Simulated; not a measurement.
## Single-point calculation, with input and output: BF$_{3}$

System: BF$_{3}$.
Method: RKS wB97M-V/def2-SVP.

The geometry is one partner of a complex, in the basis of both. The input adds 4 ghost centres (basis functions without nuclei or electrons, not drawn) at the places of a partner molecule, so the energy is that in the basis of the pair. The geometry comes from this level: PBE0-D4/def2-TZVP.

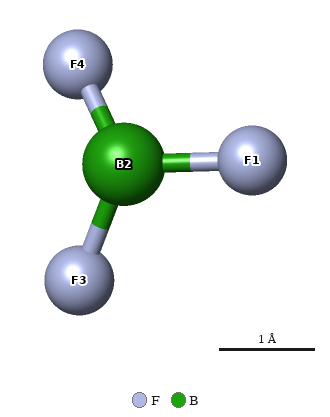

**Figure 1.** The input geometry (ball-and-stick view, seen at a tilt; atoms are numbered from 1 in the order of the input).

Input file
```yaml
crystal:
  periodic: [false, false, false]
  atoms:
    - {symbol: F, position_ang: [-0.694248, -0.826752, 1.406765]}
    - {symbol: B, position_ang: [0.242733, -0.031163, 0.805840]}
    - {symbol: F, position_ang: [1.495804, -0.578341, 0.756646]}
    - {symbol: F, position_ang: [0.215752, 1.274526, 1.213836]}
basis:
  gaussian:
    orbitals: def2-SVP
    ghost_atoms:
      - {symbol: N, position_ang: [-0.239657, 0.030753, -0.795692]}
      - {symbol: H, position_ang: [-0.235572, -0.901713, -1.197258]}
      - {symbol: H, position_ang: [0.393225, 0.619941, -1.327745]}
      - {symbol: H, position_ang: [-1.177937, 0.412749, -0.862592]}
hamiltonian: {xc: {name: wB97M-V}}
```

Run on 4 threads of Arm Neoverse N1, 15 GiB of memory available, shared host.

Command:
```bash
dft run in.yaml --threads 4 --pin off --events-out ev --progress --plain --max-ram 9574MiB
```

What the program printed
```
Functional definition: wB97M-V
  name "wB97M-V"
  cite "Mardirossian & Head-Gordon, J. Chem. Phys. 144, 214110 (2016) doi:10.1063/1.4952647"
  cite "Becke, J. Chem. Phys. 107, 8554 (1997) doi:10.1063/1.475007"
  cite "Vydrov & Van Voorhis, J. Chem. Phys. 133, 244103 (2010) doi:10.1063/1.3521275"
  # Of w^i u^j: cxij and so on, Table III.
  parameter omega = 0.3/bohr
  parameter cx = 0.15
  parameter cx01 = 1.007
  parameter cx10 = 0.259
  parameter css00 = 0.443
  parameter css04 = -1.437
  parameter css10 = -4.535
  parameter css20 = -3.390
  parameter css43 = 4.278
  parameter cos00 = 1.000
  parameter cos10 = 1.358
  parameter cos20 = 2.924
  parameter cos21 = -8.812
  parameter cos60 = -1.390
  parameter cos61 = 9.142
  parameter b = 6.0
  parameter c = 0.01
  gx(w, u) = 1 - cx + cx01*u + cx10*w
  gss(w, u) = css00 + css04*u^4 + css10*w + css20*w^2 + css43*w^4*u^3
  gos(w, u) = cos00 + cos10*w + (cos20 + cos21*u)*w^2 + (cos60 + cos61*u)*w^6
  exchange = spin_sum(e_x_unif_sr(omega)*gx(b97_w, b97_u_x)) + cx*exact_x_sr(omega) + exact_x_lr(omega)
  correlation = spin_sum(e_c_pw_mod_same_spin*gss(b97_w, b97_u_same))
      + integral(e_c_pw_mod_opposite_spin*gos(b97_w_opposite, b97_u_opposite)) + vv10(b, c)
827 factors; their error is unknown
198 factors; integrals over basis functions are off by at most 9.8e-6 eV
mean field evaluation 1: about -8818.8786 eV, gradient 4.1e1 eV
mean field evaluation 2: about -8819.0743 eV, gradient 4.5e1 eV
mean field evaluation 4: about -8821.9406 eV, gradient 4.4e-1 eV
mean field evaluation 8: about -8821.9363 eV, gradient 2.5e-3 eV
mean field -8821.93634842 eV, -324.2001810814 hartree, gradient 6.4e-5 eV, S^2 0.000000; 0 other end points of the search recorded, 0 dependent functions left out
reference -8821.93638016 eV, -324.2001822478 hartree; 16, 16 occupied and 69, 69 virtual orbitals, 827 factors
Total energy: -8821.93638016 eV, -324.2001822478 hartree
```

Key numbers

| quantity | value |
| --- | --- |
| outcome | converged |
| total energy | −8821.9364 eV |
| SCF solution under orbital rotations | stable |
| wall time | 3.1 s (CPU time 11 s) |
| peak memory | 0.47 GiB |
